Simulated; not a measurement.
# CaO: from ε₂ to the dielectric constant ε∞

Lime (CaO), cubic, space group Fm3̄m (No. 225), a = 4.813 Å. The run used LDA, from independent transitions between the bands, on a mesh of 12 × 12 × 12 k-points with the bands interpolated in between, with Gaussian lines of 0.17 eV full width.

By the Kramers–Kronig relation, ε₂ at all energies fixes ε₁ at zero, which with the ions held still is ε∞.

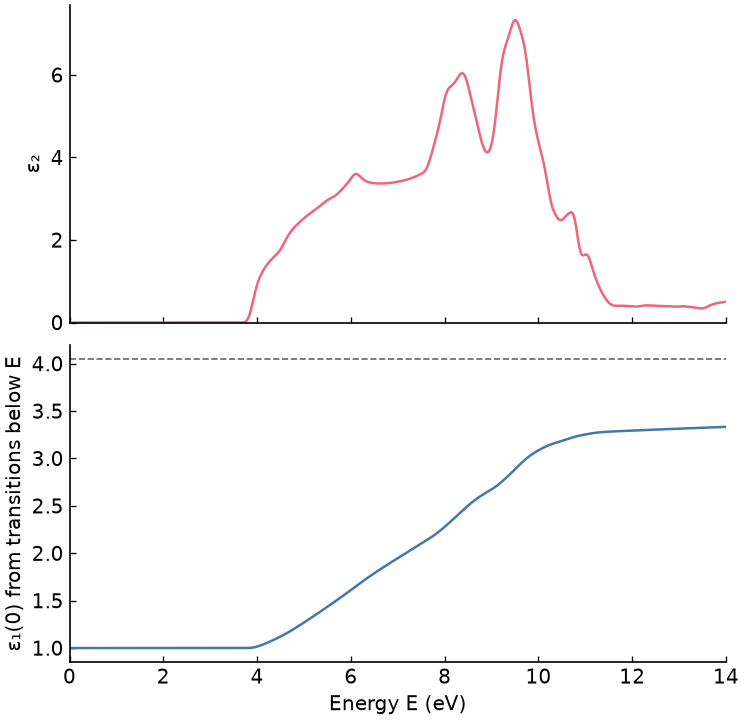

The lower curve adds up the transitions by ε₁(0) = 1 + (2/π) ∫ ε₂(E)/E dE, from zero to the energy on the axis. The dashed line marks where the run's own curve of ε₁ starts, 4.04. Half of what exceeds 1 is reached at 8.5 eV; transitions above 12 eV add 0.75. The integral ends at 3.33; the missing 0.71 belongs to transitions beyond the plot. Weighted with E instead of 1/E, the same integral counts electrons: up to 14 eV it comes to 2.9 electrons for each CaO.

Without local fields ε∞ as a rule comes out larger than with them. Excitons are missing, so measured absorption is stronger near its onset. Since LDA tends to underestimate gaps, a measured ε∞ is probably lower.

Values given without a source come from calculations.

Cost of the run (SCF, optical response and bands, LDA, CaO, 2 atoms, k-mesh 8×8×8, cutoff 420 eV, dense mesh 12×12×12): 3.3 s of wall time on 4 threads of Arm Neoverse V2, shared host.
